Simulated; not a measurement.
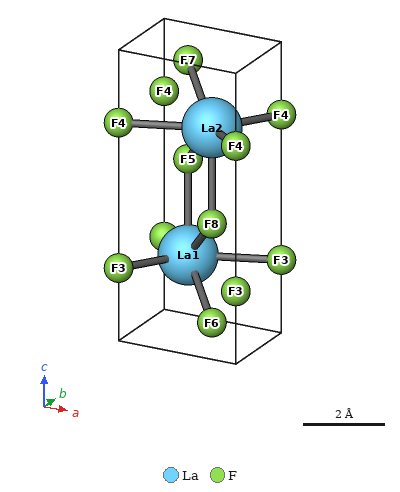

Fig. 1: The structure as given in the input (ball-and-stick view of the cell of the calculation, seen slightly off an axis; atoms are numbered from 1 in the order of the input). An atom can appear more than once, as a periodic image.

## LaF$_{3}$: one change and its effect

System: LaF$_{3}$ (P6₃/mmc, 8 atoms in the cell).
Method of run A: DFT, PBE, plane waves, PAW, no spin polarisation.

The structure derives from an entry of the Crystallography Open Database. The geometry comes from this level: r2SCAN. Text and figures count atoms from 1; the logs count them from 0 in places.

Input, run A:
```yaml
crystal:
  lattice:
    - [4.1586668198, 0.0, 0.0]
    - [-2.0793334099, 3.6015111118, 0.0]
    - [0.0, 0.0, 7.3408861889]
  atoms:
    - { symbol: La, position: [0.3333333333, 0.6666666667, 0.25] }
    - { symbol: La, position: [0.6666666667, 0.3333333333, 0.75] }
    - { symbol: F, position: [0.0, 0.0, 0.25] }
    - { symbol: F, position: [0.0, 0.0, 0.75] }
    - { symbol: F, position: [0.3333333333, 0.6666666667, 0.5800424927] }
    - { symbol: F, position: [0.6666666667, 0.3333333333, 0.0800424927] }
    - { symbol: F, position: [0.3333333333, 0.6666666667, 0.9199575073] }
    - { symbol: F, position: [0.6666666667, 0.3333333333, 0.4199575073] }
kpoints:
  mp_grid: { grid: [12, 12, 4] }
  band_path:
    path:
      - [0.0, 0.0, 0.0]
      - [0.5, 0.0, 0.0]
      - [0.3333333333, 0.3333333333, 0.0]
      - [0.0, 0.0, 0.5]
      - [0.5, 0.0, 0.5]
      - [0.3333333333, 0.3333333333, 0.5]
      - [0.3125, 0.3125, 0.0]
    npoints: 1
hamiltonian:
  xc: pbe
scf:
  occupations: { method: fixed }
  n_extra_bands: 6
output:
  forces: true
  stress: true
  eigenvalues: true
```

Launched with:
```bash
dft run input.yaml --threads 2 --pin off --max-ram 3686MiB --backend cpu --events-out ev --progress --plain --runs-dir out
```

Hardware: 2 threads of Arm Neoverse V2, 24 GiB of memory available, shared host.

Output, shortened to warnings, some set-up lines, iterations and results (run A):
```
Basis set: ecut = 420 eV, 2107 PW (Γ), exchange–correlation on 60×60×100 points (8 copies of the dense FFT grid, shifted against one another)
Symmetry: 24 space group operations
k-points: 57 of 576
Initial density: superposition of atomic densities (neutral atoms: chi_scale 0, normalization atom), corrected by the library's trained network
[...]
SCF iter   1: F=—  HF=-17366.679693 eV  |F-HF|=—  |Δ(HF+E_count)|=         —  Δρ=1.68e-3  dr2=1.73e-3  ethr=1.77e-3  ⟨swp⟩=3.0  Hψ=7981  notcnv=0  defer=1
SCF iter   2: F=—  HF=-17366.681383 eV  |F-HF|=—  |Δ(HF+E_count)|=   1.69e-3  Δρ=8.63e-4  dr2=3.18e-4  ethr=2.70e-6  ⟨swp⟩=2.6  Hψ=4620  notcnv=0  defer=224
SCF iter   3: F=—  HF=-17366.682120 eV  |F-HF|=—  |Δ(HF+E_count)|=   7.37e-4  Δρ=3.60e-4  dr2=1.02e-4  ethr=4.97e-7  ⟨swp⟩=2.0  Hψ=3479  notcnv=0  defer=120
SCF iter   4: F=—  HF=-17366.682311 eV  |F-HF|=—  |Δ(HF+E_count)|=   1.92e-4  Δρ=6.97e-5  dr2=5.48e-6  ethr=1.59e-7  ⟨swp⟩=2.0  Hψ=3970  notcnv=0  defer=64
SCF iter   5: F=—  HF=-17366.682853 eV  |F-HF|=—  |Δ(HF+E_count)|=   5.41e-4  Δρ=3.81e-5  dr2=1.14e-6  ethr=8.57e-9  ⟨swp⟩=2.0  Hψ=3990  notcnv=0
SCF iter   6: F=—  HF=-17366.682853 eV  |F-HF|=—  |Δ(HF+E_count)|=   3.06e-7  Δρ=1.55e-5  dr2=1.78e-7  ethr=1.78e-9  ⟨swp⟩=2.0  Hψ=3792  notcnv=0
SCF iter   7: F=-17366.682853 eV  HF=-17366.682853 eV  |F-HF|=1.40e-8  |Δ(HF+E_count)|=   1.50e-7  Δρ=2.99e-6  dr2=1.36e-8  ethr=1.56e-10  ⟨swp⟩=7.6  Hψ=9947  notcnv=0
SCF 1 converged in 7 iterations: F = -17366.682853 eV  dr2 = 1.36e-8
NSCF: frozen V_eff on 7 k-points
SCF converged after 7 iterations
Free energy (F): -17366.682853 eV
Harris-Foulkes:  -17366.682853 eV  (|F-HF|=1.40e-8)
Internal energy: -17366.682853 eV  (E = F + TS)
E sigma→0 (E₀):  -17366.682853 eV
Fermi energy:    6.221867 eV
--- Per-component energies (eV) ---
  E_band       = -166.401872
  E_kinetic    = 1624.806334
  E_local      = -3778.364240  (includes V_loc(G=0)·N_el)
  E_nonlocal   = 631.946233
  E_hartree    = 1396.405570
  E_xc         = -760.312096
  E_vxc        = -912.317287  (∫ρ·V_xc dr)
  E_paw        = -12036.846795  (= ΣΔE_a)
  E_vpaw       = -525.300591  (= ΣTr[D̂ρ^β])
  E_aug_tail   = 0.012290  (compensation charges beyond the density's cutoff)
  E_ewald      = -4444.330149
  E_smearing   = -0.000000  (= −TS)
  E_closure    = -0.000000  (closes the sum)
  Σ components = -17366.682853   (vs F -17366.682853, Δ=0.00e0)
--- Forces (eV/Å), atoms counted from 1 ---
  atom   1  La    -0.00000000     0.00000000     0.00000000
  atom   2  La     0.00000000    -0.00000000     0.00000000
  atom   3  F      0.00000000    -0.00000000     0.00000000
  atom   4  F      0.00000000     0.00000000     0.00000000
  atom   5  F     -0.00000000    -0.00000000    -0.06381539
  atom   6  F     -0.00000000     0.00000000    -0.06381539
  atom   7  F      0.00000000    -0.00000000     0.06381539
  atom   8  F      0.00000000     0.00000000     0.06381539
  max |Σ_I F_I| component: 1.54e-33 eV/Å
--- Stress (GPa, compression-positive) ---
        2.884687       0.000000       0.000000
        0.000000       2.884687       0.000000
        0.000000       0.000000       2.483156
  P = ⅓ Tr σ = 2.7508 GPa (27.508 kbar)
```

For run B the input was changed thus:
```diff
-  xc: pbe
+  xc: r2scan
```

Predict how the results change.

The total energies belong to different methods, so their difference says nothing on which is more stable or more accurate. The gap on the mesh goes from 5.91 to 6.76 eV. The pressure goes from 2.75 to 0.02 GPa. The largest force goes from 0.064 to 0.000 eV/Å. The functional changes from PBE to r2SCAN. The SCF takes 8 iterations against 7. The default cutoff goes from 420 to 500 eV with the change. The plane waves at Γ go from 2107 to 2829. On the same kind of shared host run B took about 2.4 times as long.

Output, shortened to warnings, some set-up lines, iterations and results (run B):
```
Basis set: ecut = 500 eV, 2829 PW (Γ), exchange–correlation on 128×128×216 points (64 copies of the dense FFT grid, shifted against one another)
Symmetry: 24 space group operations
k-points: 57 of 576
Initial density: superposition of atomic densities (neutral atoms: chi_scale 0, normalization atom), corrected by the library's trained network
[...]
SCF iter   1: F=—  HF=-17406.298491 eV  |F-HF|=—  |Δ(HF+E_count)|=         —  Δρ=1.34e-2  dr2=2.24e-1  dr2_τ=2.18e-1  ethr=1.77e-3  ⟨swp⟩=3.0  Hψ=7948  notcnv=0  defer=9
SCF iter   2: F=—  HF=-17406.407073 eV  |F-HF|=—  |Δ(HF+E_count)|=   1.09e-1  Δρ=5.46e-3  dr2=2.37e-2  dr2_τ=3.96e-3  ethr=3.50e-4  ⟨swp⟩=3.4  Hψ=4604  notcnv=0  defer=103
SCF iter   3: F=—  HF=-17406.400991 eV  |F-HF|=—  |Δ(HF+E_count)|=   6.08e-3  Δρ=2.01e-3  dr2=4.07e-3  dr2_τ=3.97e-4  ethr=3.70e-5  ⟨swp⟩=3.5  Hψ=4305  notcnv=0  defer=218
SCF iter   4: F=—  HF=-17406.399854 eV  |F-HF|=—  |Δ(HF+E_count)|=   1.14e-3  Δρ=4.44e-4  dr2=1.49e-4  dr2_τ=1.48e-5  ethr=6.36e-6  ⟨swp⟩=3.8  Hψ=4345  notcnv=0  defer=224
SCF iter   5: F=—  HF=-17406.399891 eV  |F-HF|=—  |Δ(HF+E_count)|=   3.76e-5  Δρ=1.97e-4  dr2=2.73e-5  dr2_τ=2.54e-6  ethr=2.33e-7  ⟨swp⟩=2.0  Hψ=4152  notcnv=0  defer=216
SCF iter   6: F=—  HF=-17406.399889 eV  |F-HF|=—  |Δ(HF+E_count)|=   2.59e-6  Δρ=5.70e-5  dr2=3.15e-6  dr2_τ=2.36e-7  ethr=4.27e-8  ⟨swp⟩=2.0  Hψ=3876  notcnv=0  defer=191
SCF iter   7: F=—  HF=-17406.399889 eV  |F-HF|=—  |Δ(HF+E_count)|=   6.38e-7  Δρ=1.52e-5  dr2=3.08e-7  dr2_τ=1.27e-8  ethr=4.93e-9  ⟨swp⟩=2.0  Hψ=3719  notcnv=0  defer=187
SCF iter   8: F=-17406.399889 eV  HF=-17406.399889 eV  |F-HF|=1.49e-9  |Δ(HF+E_count)|=   2.84e-8  Δρ=3.16e-6  dr2=1.20e-8  dr2_τ=7.58e-10  ethr=1.56e-10  ⟨swp⟩=9.3  Hψ=10332 …
SCF 1 converged in 8 iterations: F = -17406.399889 eV  dr2 = 1.20e-8
NSCF: frozen V_eff on 7 k-points
SCF converged after 8 iterations
Free energy (F): -17406.399889 eV
Harris-Foulkes:  -17406.399889 eV  (|F-HF|=1.49e-9)
Internal energy: -17406.399889 eV  (E = F + TS)
E sigma→0 (E₀):  -17406.399889 eV
Fermi energy:    5.724041 eV
--- Per-component energies (eV) ---
  E_band       = -219.172708
  E_kinetic    = 1633.619589
  E_local      = -3786.885485  (includes V_loc(G=0)·N_el)
  E_nonlocal   = 624.887678
  E_hartree    = 1403.787290
  E_xc         = -743.521152
  E_vxc        = -1022.036544  (∫ρ·V_xc dr)
  E_paw        = -12093.912567  (= ΣΔE_a)
  E_vpaw       = -543.274850  (= ΣTr[D̂ρ^β])
  E_aug_tail   = 0.006231  (compensation charges beyond the density's cutoff)
  E_vtau       = 66.938705  (kinetic-family band-sum trace: ∫τ·v_τ [+ j·A + Jᵃ·Aᵃ] dr)
  E_ewald      = -4444.330149
  E_core_change = -0.051324  (= ΣΔE_core)
  E_smearing   = -0.000000  (= −TS)
  E_closure    = 0.000000  (closes the sum)
  Σ components = -17406.399889   (vs F -17406.399889, Δ=0.00e0)
--- Forces (eV/Å), atoms counted from 1 ---
  atom   1  La     0.00000000     0.00000000     0.00000000
  atom   2  La    -0.00000000    -0.00000000     0.00000000
  atom   3  F      0.00000000    -0.00000000     0.00000000
  atom   4  F      0.00000000     0.00000000     0.00000000
  atom   5  F     -0.00000000    -0.00000000     0.00009101
  atom   6  F      0.00000000     0.00000000     0.00009101
  atom   7  F      0.00000000    -0.00000000    -0.00009101
  atom   8  F      0.00000000     0.00000000    -0.00009101
  max |Σ_I F_I| component: 9.25e-18 eV/Å
--- Stress (GPa, compression-positive) ---
        0.028630       0.000000       0.000000
        0.000000       0.028630       0.000000
        0.000000       0.000000       0.015509
  P = ⅓ Tr σ = 0.0243 GPa (0.243 kbar)
```

The two runs side by side:

| quantity | run A | run B |
| --- | --- | --- |
| outcome | converged | converged |
| free energy per atom (eV) | −2170.8354 | −2175.8000 |
| gap on the mesh (eV) | 5.91 | 6.76 |
| pressure (GPa) | 2.75 | 0.02 |
| largest force (eV/Å) | 0.064 | 0.000 |
| SCF iterations | 7 | 8 |
| irreducible k-points | 57 | 57 |
| plane waves at Γ | 2107 | 2829 |
| wall time (shared host) | 9.4 s | 23 s |
